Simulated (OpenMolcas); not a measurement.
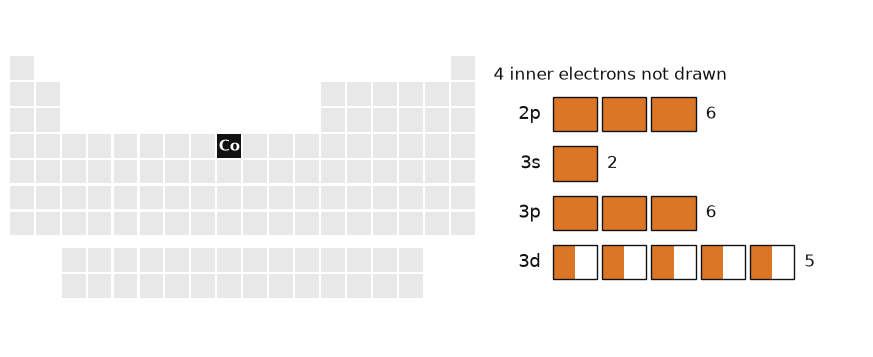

Left, the place of cobalt in the periodic table; right, the outer shells of the leading configuration of the lowest level: a box for each of the 2l + 1 orbitals, shaded by the share of the shell that is filled, with the electron count at the right.

# Multiconfigurational calculation for Co⁴⁺ (part 1 of 2)

- system: Co⁴⁺, among 4 point charges of −1.5 e at 1.82 Å, square (D4h), whose field is part of the energies.
- method: state-averaged CASSCF, active space 5 electrons in the shell 3d, basis ANO-RCC-VDZP, DKH2 scalar Hamiltonian, spin-orbit coupling by RASSI with atomic mean-field integrals (OpenMolcas)

The input:
```
&GATEWAY
Coord
1

Co 0.0 0.0 0.0
Basis=ANO-RCC-VDZP
Group=XYZ
NoMove
AngMom=0.0 0.0 0.0
AMFI
XField
2 Angstrom 0
1.820000 0.000000 0.000000 -1.500000
0.000000 1.820000 0.000000 -1.500000
&SEWARD
&RASSCF
FileOrb=start.orb
Symmetry=1
Spin=6
nActEl=5 0 0
Inactive=3 6
Ras2=5 0
CIRoot=1 1 1
SDav=1
CIMx=300
Iter=120 100
PrWF=0.3
OrbListing=Nothing
MaxOrb=0
>>> COPY $Project.JobIph JOB001
&RASSCF
FileOrb=start.orb
Symmetry=1
Spin=4
nActEl=5 0 0
Inactive=3 6
Ras2=5 0
CIRoot=24 24 1
SDav=24
CIMx=300
Iter=120 100
PrWF=0.3
OrbListing=Nothing
MaxOrb=0
>>> COPY $Project.JobIph JOB002
&RASSCF
FileOrb=start.orb
Symmetry=1
Spin=2
nActEl=5 0 0
Inactive=3 6
Ras2=5 0
CIRoot=75 75 1
SDav=75
CIMx=300
Iter=120 100
PrWF=0.3
OrbListing=Nothing
MaxOrb=0
>>> COPY $Project.JobIph JOB003
&RASSI
NrOfJobIphs=3 1 24 75
1
1 2 3 4 5 6 7 8 9 10 11 12 13 14 15 16 17 18 19 20 21 22 23 24
1 2 3 4 5 6 7 8 9 10 11 12 13 14 15 16 17 18 19 20 21 22 23 24 25 26 27
28 29 30 31 32 33 34 35 36 37 38 39 40 41 42 43 44 45 46 47 48 49 50 51
52 53 54 55 56 57 58 59 60 61 62 63 64 65 66 67 68 69 70 71 72 73 74 75
IphNames
JOB001
JOB002
JOB003
EJob
SpinOrbit
DIPRint=1.0
SOCoupling=1000.0
Subsets=2
Property=9
'ANGMOM' 1 'ANGMOM' 2 'ANGMOM' 3 'MLTPL  1' 1 'MLTPL  1' 2 'MLTPL  1' 3
'AMFI' 1 'AMFI' 2 'AMFI' 3
SOProperty=3
'ANGMOM' 1 'ANGMOM' 2 'ANGMOM' 3
```

The file start.orb holds starting orbitals from an earlier step. A driver script formed the levels outside the program, from RASSI's spin-orbit matrix and the active-space energies, averaged over the components of each term or state.

Hardware: 1 thread of Arm Neoverse V1, 24 GiB of memory available, shared host.

Run as:
```bash
OMP_NUM_THREADS=1 MOLCAS_MEM=1689 MOLCAS_PROJECT=a pymolcas a.inp > a.log  # once for each step of the input, in one work folder
```

The program's output (extracts):
```
--- SEWARD ---
Basis set label: CO.ANO-RCC...5S4P2D1F.

      Electronic valence basis set:
      ------------------
      Associated Effective Charge  27.000000 au
      Associated Actual Charge     27.000000 au
      Nuclear Model: Point charge

      Shell  nPrim  nBasis  Cartesian Spherical Contaminant
         s      21       5        X
         p      15       4        X
         d      10       2                 X
         f       6       1                 X
                  Relativistic Douglas-Kroll-Hess integrals:
                    - DKH order of Hamiltonian: 2
                    - DKH order of Properties : 0
                  Atomic mean-field integrals
--- RASSCF ---
Wave function specifications:
      -----------------------------

      Number of closed shell electrons          18
      Number of electrons in active shells       5
      Max number of holes in RAS1 space          0
      Max nr of electrons in RAS3 space          0
      Number of inactive orbitals                9
      Number of active orbitals                  5
      Number of secondary orbitals              20
      Spin quantum number                      2.5
      State symmetry                             1
Orbital specifications:
      -----------------------

      Symmetry species                           1   2
                                                ag  au
      Frozen orbitals                            0   0
      Inactive orbitals                          3   6
      Active orbitals                            5   0
      RAS1 orbitals                              0   0
      RAS2 orbitals                              5   0
      RAS3 orbitals                              0   0
      Secondary orbitals                         7  13
      Deleted orbitals                           0   0
      Number of basis functions                 15  19
      Number of CSFs                             1
      Number of root(s) required                 1
      Iter CI   SX   CI       RASSCF       Energy    max ROT     max BLB   max BLB  Level Ln srch  Step   QN
          iter iter root      energy       change     param      element    value   shift minimum  type update
 Nr of preliminary CI iterations:   1
      Total energies have been shifted. Add                -1000.00 au
        1   1    7    1  -394.24938192    0.00E+00  -2.32E-01*   5  11 2 -7.34E-01*  0.00   0.00    SX    NO
        2   1    6    1  -394.98646084   -7.37E-01* -3.02E-02    6  12 2  3.30E-01*  0.00   0.00    SX    NO
        3   1    6    1  -395.01177256   -2.53E-02* -2.60E-02    5  11 2 -5.76E-02*  0.00   0.00    SX    NO
        4   1    6    1  -395.01519261   -3.42E-03* -1.23E-02    6  12 2  4.16E-02*  0.00   0.00    SX    NO
        5   1    6    1  -395.01604487   -8.52E-04*  4.32E-03    5  11 2 -2.05E-02*  0.00   0.65    QN   YES
        6   1    5    1  -395.01638830   -3.43E-04* -1.44E-04    6  13 1  3.56E-04*  0.00   1.03    QN   YES
        7   1    3    1  -395.01638856   -2.55E-07*  3.67E-05    6  10 1  3.53E-05   0.00   0.99    QN   YES
        8   1    3    1  -395.01638856   -9.60E-10   1.14E-05    6  10 1 -1.63E-05   0.00   0.71    QN   YES
      Convergence after  8 iterations
        9   1    3    1  -395.01638856   -2.29E-10   1.14E-05    6  12 2  5.89E-07   0.00   0.71    QN   YES
      Natural orbitals and occupation numbers for root  1
      sym 1:   1.000000   1.000000   1.000000   1.000000   1.000000
::    RASSCF root number  1 Total energy:  -1395.01638856
--- RASSCF ---
Wave function specifications:
      -----------------------------

      Number of closed shell electrons          18
      Number of electrons in active shells       5
      Max number of holes in RAS1 space          0
      Max nr of electrons in RAS3 space          0
      Number of inactive orbitals                9
      Number of active orbitals                  5
      Number of secondary orbitals              20
      Spin quantum number                      1.5
      State symmetry                             1
Orbital specifications:
      -----------------------

      Symmetry species                           1   2
                                                ag  au
      Frozen orbitals                            0   0
      Inactive orbitals                          3   6
      Active orbitals                            5   0
      RAS1 orbitals                              0   0
      RAS2 orbitals                              5   0
      RAS3 orbitals                              0   0
      Secondary orbitals                         7  13
      Deleted orbitals                           0   0
      Number of basis functions                 15  19
      Number of CSFs                            24
      Number of root(s) required                24
      Iter CI   SX   CI       RASSCF       Energy    max ROT     max BLB   max BLB  Level Ln srch  Step   QN
          iter iter root      energy       change     param      element    value   shift minimum  type update
 Nr of preliminary CI iterations:   1
      Total energies have been shifted. Add                -1000.00 au
        1   1    5    0  -394.77146386    0.00E+00   1.42E-02    4  11 1 -2.54E-02*  0.00   0.00    SX    NO
        2   1    6    0  -394.77258495   -1.12E-03* -5.18E-03    6  10 2 -2.07E-02*  0.00   0.00    SX    NO
        3   1    5    0  -394.77275962   -1.75E-04* -2.99E-03    5  11 2  8.82E-03*  0.00   0.00    SX    NO
        4   1    5    0  -394.77280618   -4.66E-05* -1.55E-03    6  10 2 -4.88E-03*  0.00   0.00    SX    NO
        5   1    5    0  -394.77281925   -1.31E-05* -5.38E-04    5  11 2  2.56E-03*  0.00   0.65    QN   YES
        6   1    3    0  -394.77282431   -5.05E-06*  2.50E-06    6  10 2  3.98E-06   0.00   1.00    QN   YES
        7   1    2    0  -394.77282431   -1.68E-11  -8.27E-07    6  10 1 -9.89E-07   0.00   0.85    QN   YES
      Convergence after  7 iterations
        8   1    2    0  -394.77282431   -2.96E-12  -8.27E-07    6  10 1  1.30E-07   0.00   0.85    QN   YES
      Natural orbitals and occupation numbers for root  1
      sym 1:   0.945896   1.445534   1.000870   1.053605   0.554095
      Natural orbitals and occupation numbers for root  2
      sym 1:   0.945896   1.053605   0.554095   1.445534   1.000870
      Natural orbitals and occupation numbers for root  3
      sym 1:   0.644761   1.000000   1.000000   1.000000   1.355239
::    RASSCF root number  1 Total energy:  -1394.83227691
::    RASSCF root number  2 Total energy:  -1394.83227691
::    RASSCF root number  3 Total energy:  -1394.83167886
::    RASSCF root number  4 Total energy:  -1394.82883100
::    RASSCF root number  5 Total energy:  -1394.82703143
::    RASSCF root number  6 Total energy:  -1394.82703143
::    RASSCF root number  7 Total energy:  -1394.82542376
::    RASSCF root number  8 Total energy:  -1394.82526603
::    RASSCF root number  9 Total energy:  -1394.82215620
::    RASSCF root number 10 Total energy:  -1394.80831824
::    RASSCF root number 11 Total energy:  -1394.80831824
::    RASSCF root number 12 Total energy:  -1394.78965078
::    RASSCF root number 13 Total energy:  -1394.78908996
::    RASSCF root number 14 Total energy:  -1394.78626770
::    RASSCF root number 15 Total energy:  -1394.77511621
::    RASSCF root number 16 Total energy:  -1394.76773381
::    RASSCF root number 17 Total energy:  -1394.76773381
::    RASSCF root number 18 Total energy:  -1394.69517701
::    RASSCF root number 19 Total energy:  -1394.69005168
::    RASSCF root number 20 Total energy:  -1394.69005168
::    RASSCF root number 21 Total energy:  -1394.68496791
::    RASSCF root number 22 Total energy:  -1394.68340201
::    RASSCF root number 23 Total energy:  -1394.68340201
::    RASSCF root number 24 Total energy:  -1394.67652986
--- RASSCF ---
Wave function specifications:
      -----------------------------

      Number of closed shell electrons          18
      Number of electrons in active shells       5
      Max number of holes in RAS1 space          0
      Max nr of electrons in RAS3 space          0
      Number of inactive orbitals                9
      Number of active orbitals                  5
      Number of secondary orbitals              20
      Spin quantum number                      0.5
      State symmetry                             1
Orbital specifications:
      -----------------------

      Symmetry species                           1   2
                                                ag  au
      Frozen orbitals                            0   0
      Inactive orbitals                          3   6
      Active orbitals                            5   0
      RAS1 orbitals                              0   0
      RAS2 orbitals                              5   0
      RAS3 orbitals                              0   0
      Secondary orbitals                         7  13
      Deleted orbitals                           0   0
      Number of basis functions                 15  19
      Number of CSFs                            75
      Number of root(s) required                75
      Iter CI   SX   CI       RASSCF       Energy    max ROT     max BLB   max BLB  Level Ln srch  Step   QN
          iter iter root      energy       change     param      element    value   shift minimum  type update
 Nr of preliminary CI iterations:   1
      Total energies have been shifted. Add                -1000.00 au
        1   1    5    0  -394.62750831    0.00E+00   8.40E-03    4  11 1 -1.53E-02*  0.00   0.00    SX    NO
        2   1    5    0  -394.62792075   -4.12E-04* -3.01E-03    6  10 2 -1.26E-02*  0.00   0.00    SX    NO
        3   1    5    0  -394.62798407   -6.33E-05* -1.75E-03    6  10 2  5.31E-03*  0.00   0.00    SX    NO
        4   1    5    0  -394.62800093   -1.69E-05* -9.04E-04    6  10 2 -2.95E-03*  0.00   0.00    SX    NO
        5   1    5    0  -394.62800564   -4.70E-06*  3.13E-04    6  10 2  1.54E-03*  0.00   0.65    QN   YES
        6   1    3    0  -394.62800745   -1.81E-06* -4.43E-07    4  11 1 -1.10E-06   0.00   1.00    QN   YES
        7   1    2    0  -394.62800745   -6.37E-12  -1.41E-07    6  10 1 -1.49E-07   0.00   0.99    QN   YES
      Convergence after  7 iterations
        8   1    2    0  -394.62800745    2.96E-12  -1.41E-07    6  10 1  3.61E-08   0.00   0.99    QN   YES
      Natural orbitals and occupation numbers for root  1
      sym 1:   1.062778   1.281540   1.281540   0.801559   0.572583
      Natural orbitals and occupation numbers for root  2
      sym 1:   1.329442   1.063270   1.066971   0.958810   0.581506
      Natural orbitals and occupation numbers for root  3
      sym 1:   1.066971   1.329442   0.958810   1.063270   0.581506
::    RASSCF root number  1 Total energy:  -1394.74912396
::    RASSCF root number  2 Total energy:  -1394.74860610
::    RASSCF root number  3 Total energy:  -1394.74860610
::    RASSCF root number  4 Total energy:  -1394.74753589
::    RASSCF root number  5 Total energy:  -1394.74676786
::    RASSCF root number  6 Total energy:  -1394.74628417
::    RASSCF root number  7 Total energy:  -1394.74628417
::    RASSCF root number  8 Total energy:  -1394.74623347
::    RASSCF root number  9 Total energy:  -1394.74505551
::    RASSCF root number 10 Total energy:  -1394.74385880
::    RASSCF root number 11 Total energy:  -1394.74385880
::    RASSCF root number 12 Total energy:  -1394.74315367
::    RASSCF root number 13 Total energy:  -1394.74312495
::    RASSCF root number 14 Total energy:  -1394.71944449
::    RASSCF root number 15 Total energy:  -1394.71423829
::    RASSCF root number 16 Total energy:  -1394.71423829
::    RASSCF root number 17 Total energy:  -1394.71142155
::    RASSCF root number 18 Total energy:  -1394.71026487
::    RASSCF root number 19 Total energy:  -1394.70915888
::    RASSCF root number 20 Total energy:  -1394.70804059
::    RASSCF root number 21 Total energy:  -1394.70804059
::    RASSCF root number 22 Total energy:  -1394.70421801
::    RASSCF root number 23 Total energy:  -1394.70421801
::    RASSCF root number 24 Total energy:  -1394.70003764
::    RASSCF root number 25 Total energy:  -1394.69789226
::    RASSCF root number 26 Total energy:  -1394.69724638
::    RASSCF root number 27 Total energy:  -1394.69607375
::    RASSCF root number 28 Total energy:  -1394.69585711
::    RASSCF root number 29 Total energy:  -1394.69585711
::    RASSCF root number 30 Total energy:  -1394.69563671
```

(Continued in part 2.) Outcome of the run: converged.

Cost: the OpenMolcas run behind this needed 23 s (wall time) on one thread of Arm Neoverse V1. The machine was shared, so the time is rough.
